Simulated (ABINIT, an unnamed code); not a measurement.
# TiO2 (Rutile): G0W0 with ABINIT, start to end, part 3 of 3

How does a plane-wave GW calculation on TiO2 (Rutile) run from the first input to the gap?

ABINIT 10.8.3; PBE and many-body steps on it, plane waves. Known limits of the many-body steps: not at the basis limit; coarse k mesh.

So far. Step 4 (Empty states on the mesh, 4×4×4 mesh, 318 bands): On this mesh the gap is 1.917 eV. Step 5 (Screening, 4×4×4 mesh, 310 bands, screening to 217.7 eV): Local fields lower ε∞ by 5 %. On a Γ-centred mesh this coarse the value itself is usually too large, while a short band sum pulls it down.

## Step 6: Self-energy, 4×4×4 mesh, 310 bands, screening to 217.7 eV

The self-energy is evaluated for the states that the input lists, and the levels follow from it, in one-shot runs by the linearised quasiparticle equation.

This step: G0W0 on PBE, plane waves, norm-conserving pseudopotentials.

run.abi

```
acell 3*1.0 Angstrom
rprim 
  4.592200000000 0.000000000000 0.000000000000
  0.000000000000 4.592200000000 0.000000000000
  0.000000000000 0.000000000000 2.957400000000
ntypat 2
znucl 22 8
natom 6
typat 1 1 2 2 2 2
xred 
  0.000000000000 0.000000000000 0.000000000000
  0.500000000000 0.500000000000 0.500000000000
  0.304960000000 0.304960000000 0.000000000000
  0.195040000000 0.804960000000 0.500000000000
  0.695040000000 0.695040000000 0.000000000000
  0.804960000000 0.195040000000 0.500000000000
pp_dirpath "pseudos"
pseudos "Ti.upf, O.upf"
ecut 38
ngkpt 4 4 4
nshiftk 1
shiftk 0 0 0
kptopt 1
chksymbreak 0
istwfk *1
occopt 1
irdwfk 1
optdriver 4
nband 310
gwcalctyp 0
ecutsigx 38
symsigma 1
nkptgw 1
kptgw 
  0.0000000000 0.0000000000 0.0000000000
bdgw 
  22 26
ecuteps 8
irdscr 1
ppmodel 1
indata_prefix "in"
outdata_prefix "out"
tmpdata_prefix "tmp"
```

On the command line:

```bash
> OMP_NUM_THREADS=1 mpirun -n 16 abinit run.abi > log
```

Numbers of over 12 decimals in the logs are rounded to 6 here.

The log of the run:

```text
.Version 10.8.3 of ABINIT. v10.8.2 released Aug 2026.

 Symmetries : space group P4_2/m n m (#136); Bravais tP (primitive tetrag.)
[... echo of the input left out ...]
== DATASET  1 ==================================================================
-   mpi_nproc: 16, omp_nthreads: 1 (-1 if OMP is not activated)

--- !DatasetInfo
iteration_state: {dtset: 1, }
dimensions: {natom: 6, nkpt: 18, mband: 310, nsppol: 1, nspinor: 1, nspden: 1, mpw: 4748, }
cutoff_energies: {ecut:  38.0, pawecutdg:  -1.0, }
electrons: {nelect:   4.80000000E+01, charge:   0.00000000E+00, occopt:   1.00000000E+00, tsmear:   1.00000000E-02, }

 SIGMA: Calculation of the GW corrections

 Based on a program developped by R.W. Godby, V. Olevano, G. Onida, and L. Reining.
 Incorporated in ABINIT by V. Olevano, G.-M. Rignanese, and M. Torrent.
.Using double precision arithmetic ; gwpc =  8

[... cell and pseudopotentials left out ...]
--------------------------------------------------------------------------------

 ==== K-mesh for the wavefunctions ====
 Number of points in the irreducible wedge :    18
[... list of points left out ...]
 Together with 16 symmetry operations and time-reversal symmetry
 yields    64 points in the full Brillouin Zone.

 ==== Q-mesh for screening function ====
 Number of points in the irreducible wedge :    18
[... list of points left out ...]
 Together with 16 symmetry operations and time-reversal symmetry
 yields    64 points in the full Brillouin Zone.

 vcoul_init : cutoff-mode = AUXILIARY_FUNCTION
 q-points for optical limit:   1
     1)      0.000010    0.000020    0.000030
 setmesh: FFT mesh size selected  =    50x   50x   32
          total number of points  =        80000

 Number of electrons calculated from density =   48.0000; Expected =   48.0000
 average of density, n =  0.114049
 r_s =    1.2792
 omega_plasma =   32.5763 [eV]

 === KS Band Gaps ===
  >>>> For spin  1
   Minimum direct gap =   1.9166 [eV], located at k-point      :   0.0000  0.0000  0.0000
   Fundamental gap    =   1.9166 [eV], Top of valence bands at :   0.0000  0.0000  0.0000
                                       Bottom of conduction at :   0.0000  0.0000  0.0000
 SIGMA fundamental parameters:
 PLASMON POLE MODEL  1
 number of plane-waves for SigmaX                 4679
 number of plane-waves for SigmaC and W            463
 number of plane-waves for wavefunctions          4679
 number of bands                                   310
 number of independent spin polarizations            1
 number of spinorial components                      1
 number of k-points in IBZ                          18
 number of q-points in IBZ                          18
 number of symmetry operations                      16
 number of k-points in BZ                           64
 number of q-points in BZ                           64
 number of frequencies for dSigma/dE                 9
 frequency step for dSigma/dE [eV]                0.25
 number of omega for Sigma on real axis              0
 max omega for Sigma on real axis  [eV]           0.00
 zcut for avoiding poles [eV]                     0.10

 EPSILON^-1 parameters (SCR file):
 dimension of the eps^-1 matrix on file            463
 dimension of the eps^-1 matrix used               463
 number of plane-waves for wavefunctions          4679
 number of bands                                   310
 number of q-points in IBZ                          18
 number of frequencies                               2
 number of real frequencies                          1
 number of imag frequencies                          1

 matrix elements of self-energy operator (all in [eV])

 Perturbative Calculation

--- !SelfEnergy_ee
iteration_state: {dtset: 1, }
kpoint     : [   0.000,    0.000,    0.000, ]
spin       : 1
KS_gap     :    1.917
QP_gap     :    3.326
Delta_QP_KS:    1.410
data: !SigmaeeData |
     Band     E0 <VxcDFT>   SigX SigC(E0)      Z dSigC/dE  Sig(E)    E-E0       E
       22   5.208 -20.672 -25.174   4.371   0.767  -0.304 -20.772  -0.100   5.108
       23   5.208 -20.672 -25.174   4.371   0.767  -0.304 -20.772  -0.100   5.108
       24   5.660 -20.448 -25.098   4.554   0.760  -0.315 -20.521  -0.073   5.587
       25   7.576 -20.150 -12.063  -6.363   0.776  -0.289 -18.813   1.337   8.913
       26   7.879 -19.778 -12.069  -6.095   0.777  -0.287 -18.524   1.254   9.133

== END DATASET(S) ==============================================================
================================================================================

 -outvars: echo values of variables after computation  --------
           etotal      0.0000000000E+00
            nband         310
             nkpt          18
          spgroup         136
 [... the other variables as echoed above ...]

 Calculation completed.
```

Numbers from this step:

```yaml
g0w0_gap_on_the_points_computed: 3.326 eV
starting_gap_on_the_mesh: 1.917 eV
k_of_the_valence_top: 0, 0, 0
k_of_the_conduction_bottom: 0, 0, 0
z_at_the_valence_top: 0.76
z_at_the_conduction_bottom: 0.776
least_direct_g0w0_gap_on_the_computed_points: 3.326 eV
```

The gap on the mesh goes from 1.92 eV to 3.33 eV, a correction of +1.41 eV.

Limits: finite bands, cutoff and mesh; coarse k mesh. v1 is the top filled band, c1 the lowest empty one. The levels before and after the correction (eV, zero at the valence-band top of each column):

```
           conduction bottom  valence top
Kohn-Sham               1.92         0.00
     G0W0               3.33         0.00
```

|  | level | energy (eV) |
| --- | --- | --- |
| Kohn-Sham | Γ v3-v2 | -0.452 |
| Kohn-Sham | Γ v1 | 0.000 |
| Kohn-Sham | Γ c1 | 1.917 |
| Kohn-Sham | Γ c2 | 2.219 |
| G0W0 | Γ v3-v2 | -0.479 |
| G0W0 | Γ v1 | 0.000 |
| G0W0 | Γ c1 | 3.326 |
| G0W0 | Γ c2 | 3.546 |

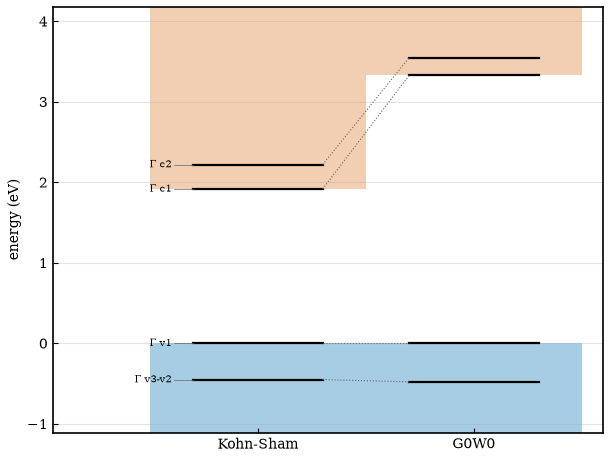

Levels before and after the correction. Shaded: valence and conduction bands.

## Step 8: Summary of results

- PBE gap: 1.92 eV, direct
- G0W0 gap on the mesh: 3.33 eV
- GW settings: 4×4×4 mesh, 310 bands, screening to 217.7 eV, Godby-Needs plasmon pole
- known limits: not at the basis limit; coarse k mesh

**Reading.** G0W0 moves the gap on the mesh from 1.92 eV to 3.33 eV (+1.41 eV), with Z of 0.76 and 0.78 at the edges. Local fields lower the RPA ε∞ on this mesh from 8.98 to 8.53; a Γ-centred mesh this coarse tends to raise both, most where the direct gap is narrow, while a short band sum lowers them. Only 1 of the mesh's irreducible points was corrected, so a valley elsewhere could overtake. The dearest step here is «screening». Against experiment, by G0W0@PBE: the gap of 3.33 eV lies +0.24 eV from the measured 3.09 ± 0.06 eV (indirect, on SiO2 (quartz particles), 2024); the gap of 3.33 eV lies +0.30 eV from the measured 3.03 eV (kind not stated, quoted 2016); the gap of 3.33 eV lies +0.28 eV from the measured 3.05 eV (kind not stated, quoted 2021); the gap of 3.33 eV lies +0.05 eV from the measured 3.28 eV (optical, 2023). An exciton line or allowed optical edge lies below the quasiparticle gap by the binding energy; a forbidden edge can push the onset above it. The calculation has static nuclei and no excitons; a measured gap holds zero-point and thermal motion, which mostly lowers it. Bands and cutoff are finite, so the gap is not at the basis limit. The miss can reach some tenths of an eV and take either sign; the mesh is an error of its own. In the G0W0 run levels were corrected at 1 k point alone, so a gap called «on the mesh» is the least over those, and an edge elsewhere would be missed. The 4×4×4 mesh is coarse for this cell, which bears on the long-range parts of exchange and screening.

[Paths, hosts, dates, memory and timing lines, banners, echoed tables and standing remarks are left out of the program output.]

[Logs are printed without paths, hosts, clocks, repeated set-up lines and the standing remarks that a program may print on its own settings, such as how far it seeks lower states.]

[Runs of the session that timed out or met a known fault of the program may be left out.]

[Hosts, paths, dates, database ids (printed as entryN), source tags and the programs' standing remarks are cut or masked in the printed files.]

[G0W0 gaps are taken among the corrected bands and points alone; a level outside them can change the order at an edge.]

[Where the unnamed code stands beside ABINIT at settings called matched, ABINIT's density can come from a denser mesh and the files from another edition; pairs whose starting gaps differed by over 0.03 eV were left out, so agreement reads better than it is.]
